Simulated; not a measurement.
# NaNb₃O₈: crystal structure

NaNb₃O₈ (space group Pmmn, No. 59); a = 3.780 Å, b = 8.776 Å and c = 10.288 Å. Cell and atoms were relaxed with PBEsol.

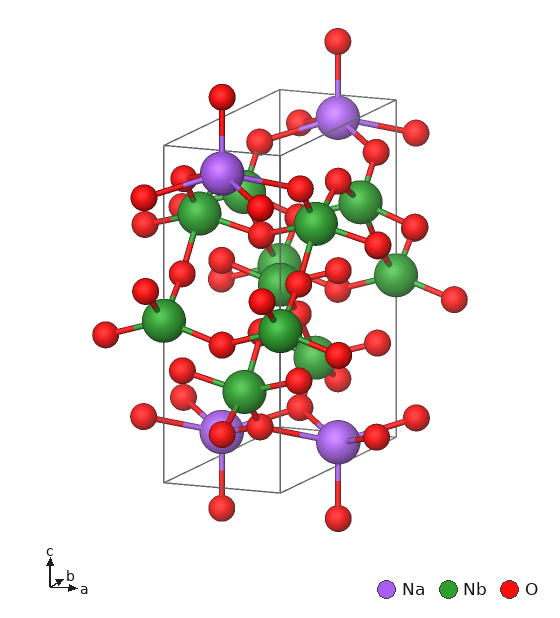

Thin lines mark the conventional cell. Atoms beyond the cell are drawn where they complete the neighbours of those inside.

Each Na has five O neighbours, one at 2.33 Å and four at 2.49 Å. Of the 6 Nb atoms in the cell, 2 have four O neighbours, two at 1.81 Å and two at 1.98 Å. The other 4 have five O neighbours, one at 1.75 Å and four at 1.95–2.05 Å, at the corners of a distorted square pyramid. The bonds drawn link the atoms into layers; none run from one layer to the next.

The conventional cell holds 2 formula units in 341.2 Å³, which makes a density of 4.18 g/cm³. The structure is taken as given: this run doesn't tell whether it is the form that the compound takes at room conditions.

Run time: 1.7 min on 4 threads of Arm Neoverse V1, shared host (cell relaxation, PBEsol, NaNb3O8, 24 atoms, k-mesh 7×3×3, cutoff 420 eV).
